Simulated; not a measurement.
# LaAl3: single-point calculation

System: LaAl3 (P1, 8 atoms in the cell).
Method: DFT PBE, scalar-relativistic, plane waves, PAW, no spin polarisation.

The structure derives from a Materials Project entry. Figures and captions count atoms from 1; the log counts them from 0 in places.

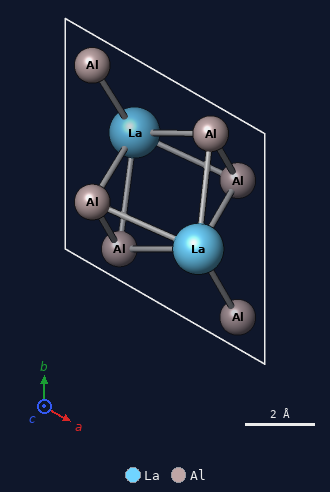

**Figure 1.** The structure (ball-and-stick view of the cell of the calculation, along the c axis). Near neighbours in the crystal (not all of them lie inside the picture): La has 12 Al at 3.16 to 3.45 Å; Al has 6 Al at 2.72 to 2.79 Å and 4 La at 3.16 to 3.45 Å.

### The input
```yaml
crystal:
  lattice:
    - [6.6945764149, 0.0, 0.0]
    - [-3.3472882075, 5.7976732429, 0.0]
    - [0.0, 0.0, 4.62247581]
  atoms:
    - { symbol: La, position: [0.3472257472, 0.6786016941, 0.2605921789] }
    - { symbol: La, position: [0.66666667, 0.33333333, 0.75] }
    - { symbol: Al, position: [0.86446341, 0.72892682, 0.25] }
    - { symbol: Al, position: [0.13553659, 0.86446341, 0.75] }
    - { symbol: Al, position: [0.72892682, 0.86446341, 0.75] }
    - { symbol: Al, position: [0.27107318, 0.13553659, 0.25] }
    - { symbol: Al, position: [0.86446341, 0.13553659, 0.25] }
    - { symbol: Al, position: [0.13553659, 0.27107318, 0.75] }
basis:
  ecutwfc: 420
  fft_grid_basis: typed
kpoints:
  mp_grid: { grid: [6, 6, 8] }
hamiltonian:
  xc: pbe
scf:
  occupations: { method: gaussian, width: 0.05 }
output:
  forces: true
  stress: true
  eigenvalues: true
  bader: true
  write_density: true
  volumetric_format: npy
```

Run on 2 threads of Arm Neoverse V1, 24 GiB of memory available, shared host.

Launch command:
```bash
dft run input.yaml --threads 2 --pin off --max-ram 4096MiB --backend cpu --events-out ev --progress --plain --runs-dir out
```

### Log
```
Engine: dft, aarch64-unknown-linux-gnu
Pseudopotentials: kind: paw
Pseudopotential: La, paw, valence charge 11, recommended cutoff 420 eV (normal), La.paw
Pseudopotential: Al, paw, valence charge 3, recommended cutoff 420 eV (normal), Al.paw
Functional definition: PBE
  parameter kappa = 0.804
  parameter beta = 0.06672455060314922
  exchange = pbe_x(kappa = kappa, mu = beta*pi^2/3)
  correlation = pbe_c(beta = beta)
Crystal: 8 atoms, lattice volume = 179.412 Å³
Basis set: ecut = 420 eV, 3543 PW (Γ), exchange–correlation on 90×90×64 points (8 copies of the dense FFT grid, shifted against one another)
Bands: 28, of which v1, the nominal top of the filled ones, is band 20 counted from 1 (19 counted from 0)
Symmetry: 1 space group operations
Space group: P1 (ITA 1), of the structure as read, at distance tolerance 5.6e-5 Å
k-points: 148 of 288 (time reversal used)
Non-local potential: La, projectors of the file, l = 0: 3, l = 1: 2, l = 2: 2, l = 3: 3
Non-local potential: Al, projectors of the file, l = 0: 2, l = 1: 2, l = 2: 1
PAW form: soft (Blöchl's): semilocal exchange-correlation on the pseudo side does not see the compensation charge
PAW one-centre angular grid: La, 590 points (default); XC on 64 Gauss nodes
PAW one-centre angular grid: Al, 110 points (default); XC on 64 Gauss nodes
Initial density: superposition of atomic densities (neutral atoms: chi_scale 0, normalization atom), corrected by the library's trained network
Initial wavefunctions: pseudopotential atomic-orbital guess
Functional: x = pbe(κ = 0.804, μ = 0.2195149727645171), c = pbe(β = 0.06672455060314922)
SCF iter   1: F=—  HF=-15728.746353 eV  |F-HF|=—  |Δ(HF+E_count)|=         —  Δρ=1.54e-3  dr2=3.91e-3  ethr=1.77e-3  ⟨swp⟩=6.9  Hψ=24010  notcnv=0  defer=2
preconditioner: auto → Kerker (q_TF=auto, 2.125 Å⁻¹)  [metal: Δε(μ)=0.004 eV  Ē_g=9.043 eV  σ=0.050 eV  W_gap=0.04  n_scr=26 (ndim 8)  ℏωp=16.6 eV  f_vac=0.000  D(μ)=4.54/eV (n_scr^D=26)]
SCF iter   2: F=—  HF=-15728.744931 eV  |F-HF|=—  |Δ(HF+E_count)|=   1.42e-3  Δρ=9.01e-4  dr2=2.09e-3  ethr=9.78e-6  ⟨swp⟩=3.0  Hψ=9326  notcnv=0  defer=445
SCF iter   3: F=—  HF=-15728.744908 eV  |F-HF|=—  |Δ(HF+E_count)|=   2.26e-5  Δρ=1.98e-4  dr2=7.22e-5  ethr=5.21e-6  ⟨swp⟩=3.0  Hψ=6449  notcnv=0  defer=445
SCF iter   4: F=—  HF=-15728.744886 eV  |F-HF|=—  |Δ(HF+E_count)|=   2.27e-5  Δρ=7.10e-5  dr2=1.20e-5  ethr=1.80e-7  ⟨swp⟩=2.6  Hψ=6455  notcnv=0  defer=447
SCF iter   5: F=—  HF=-15728.744885 eV  |F-HF|=—  |Δ(HF+E_count)|=   3.83e-7  Δρ=1.89e-5  dr2=1.90e-6  ethr=2.99e-8  ⟨swp⟩=1.0  Hψ=3728  notcnv=0  defer=449
SCF iter   6: F=-15728.744885 eV  HF=-15728.744885 eV  |F-HF|=2.21e-8  |Δ(HF+E_count)|=   1.89e-7  Δρ=3.54e-6  dr2=3.91e-8  ethr=2.50e-10  ⟨swp⟩=11.6  Hψ=24148  notcnv=0
SCF 1 converged in 6 iterations: F = -15728.744885 eV  dr2 = 3.91e-8
  greatest PAW one-centre occupation: 0.971 electrons in one spin orbital (limit 2), on the La atom at site 1 (counted from 0), in its partial waves of l = 0
```

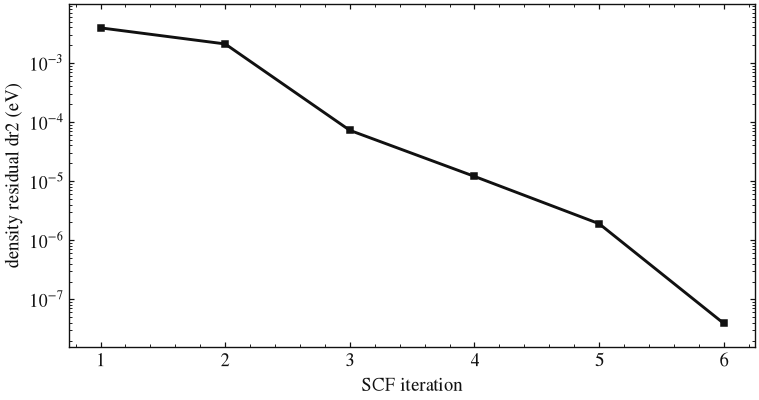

**Figure 2.** Convergence of the self-consistent field: density residual dr2 against the SCF iteration. The residual falls at every step.

```
SCF converged after 6 iterations
Free energy (F): -15728.744885 eV
Harris-Foulkes:  -15728.744885 eV  (|F-HF|=2.21e-8)
Internal energy: -15728.739307 eV  (E = F + TS)
E sigma→0 (E₀):  -15728.742096 eV
Entropy (-TS):   -0.005579 eV (-0.697 meV/atom)
Fermi energy:    8.336544 eV
--- Per-component energies (eV) ---
  E_band       = -63.387148
  E_kinetic    = 517.004494
  E_local      = -787.545354  (includes V_loc(G=0)·N_el)
  E_nonlocal   = 253.080503
  E_hartree    = 284.660826
  E_xc         = -515.507833
  E_vxc        = -466.709754  (∫ρ·V_xc dr)
  E_paw        = -13636.584997  (= ΣΔE_a)
  E_vpaw       = -148.536776  (= ΣTr[D̂ρ^β])
  E_aug_tail   = -0.000013  (compensation charges beyond the density's cutoff)
  E_ewald      = -1843.846933
  E_smearing   = -0.005579  (= −TS)
  E_closure    = 0.000000  (closes the sum)
  Σ components = -15728.744885   (vs F -15728.744885, Δ=0.00e0)
--- Forces (eV/Å), atoms counted from 1 ---
  atom   1  La    -0.36669158    -0.44660283    -0.32134715
  atom   2  La     0.00675077     0.01259483     0.03759256
  atom   3  Al     0.09344033    -0.24420610     0.01633574
  atom   4  Al     0.26813127    -0.10589261     0.07620500
  atom   5  Al    -0.11384405    -0.04996457     0.09448349
  atom   6  Al     0.23108234     0.19813826     0.01478415
  atom   7  Al    -0.14737176     0.26015483     0.01515840
  atom   8  Al     0.02850471     0.37577867     0.06678881
  max |Σ_I F_I| component: 2.03e-6 eV/Å
--- Stress (GPa, compression-positive) ---
        1.081157       0.308101       0.027199
        0.308101       0.387040       0.029433
        0.027199       0.029433      -0.281072
  P = ⅓ Tr σ = 0.3957 GPa (3.957 kbar)
--- Band table (eV; the first three rows and the last of 148) ---
  k-point 0: bands = ["-23.9519", "-23.9284", "-7.8240", "-7.8137", "-7.6904", "-7.6847", "-7.6550", "-7.5846", "-0.8168", "2.8576", "2.8988", "4.9282", "5.2313", "5.7314", "6.1810", "6.2132", "7.2996", "7.8673", "7.9991", "8.7580", "8.8049", "8.9878", "8.9892", "9.6452", "9.6683", "9.8148", "9.8306", "10.4516"]
  k-point 1: bands = ["-23.9502", "-23.9285", "-7.8149", "-7.8062", "-7.7036", "-7.6912", "-7.6582", "-7.6113", "-0.6999", "2.9398", "2.9768", "4.2320", "5.0851", "6.0344", "6.0866", "6.3335", "7.3634", "7.4083", "7.9887", "8.2823", "8.3250", "9.5316", "9.5786", "9.8763", "9.8977", "10.0726", "10.0993", "10.4925"]
  k-point 2: bands = ["-23.9459", "-23.9290", "-7.7902", "-7.7859", "-7.7453", "-7.6970", "-7.6760", "-7.6690", "-0.3555", "3.0062", "3.1857", "3.2105", "5.5173", "5.5273", "5.5912", "6.9021", "6.9122", "6.9334", "7.6466", "7.6851", "9.2349", "9.9866", "10.0928", "10.1439", "10.1898", "10.4302", "10.4589", "10.4697"]
  k-point 147: bands = ["-23.9370", "-23.9324", "-7.8557", "-7.8527", "-7.7377", "-7.7246", "-7.6609", "-7.6552", "1.1257", "1.1310", "3.8062", "3.8110", "4.2714", "4.2934", "6.3889", "6.3986", "7.1048", "7.1146", "7.8535", "7.8641", "9.3457", "9.3688", "9.9465", "9.9727", "10.4892", "10.4911", "10.6277", "10.6296"]
--- Bader charges: 8 sites ---
  site symbol  charge [e]  shift [e]
     0     La      1.1309     0.0000
     1     La      1.1349     0.0000
     2     Al     -0.3620     0.0001
     3     Al     -0.3818     0.0001
     4     Al     -0.3484     0.0003
     5     Al     -0.3969     0.0002
     6     Al     -0.3745     0.0000
     7     Al     -0.4022     0.0003
  estimated error of the sums over rays = 8.3e-4 e
```

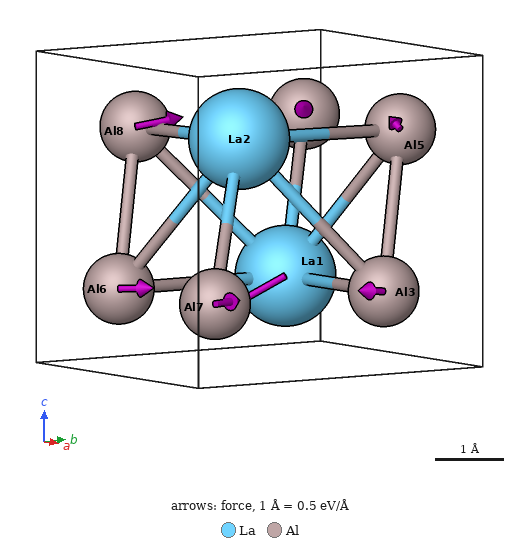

**Figure 3.** Forces on the atoms as pink arrows (ball-and-stick view of the cell of the calculation, seen at an oblique angle; atoms are numbered from 1 in the order of the input); the smallest are left out. The largest act on La1 (0.66 eV/Å); Al8 (0.38 eV/Å); Al6, Al7 (0.30 eV/Å); Al4 (0.30 eV/Å), among others. The geometry is not a stationary point of this energy.

### Results in brief

- outcome: converged
- space group (tolerance 0.01 Å): P1 (1)
- electrons treated: 40
- free energy: −15728.7449 eV
- Fermi energy: 8.337 eV
- gap on the k-point mesh: none (metallic)
- pressure: 0.40 GPa
- largest force (length of the vector): 0.661 eV/Å
- wall time: 80 s (CPU time 2.7 min)
- peak memory: 0.81 GiB
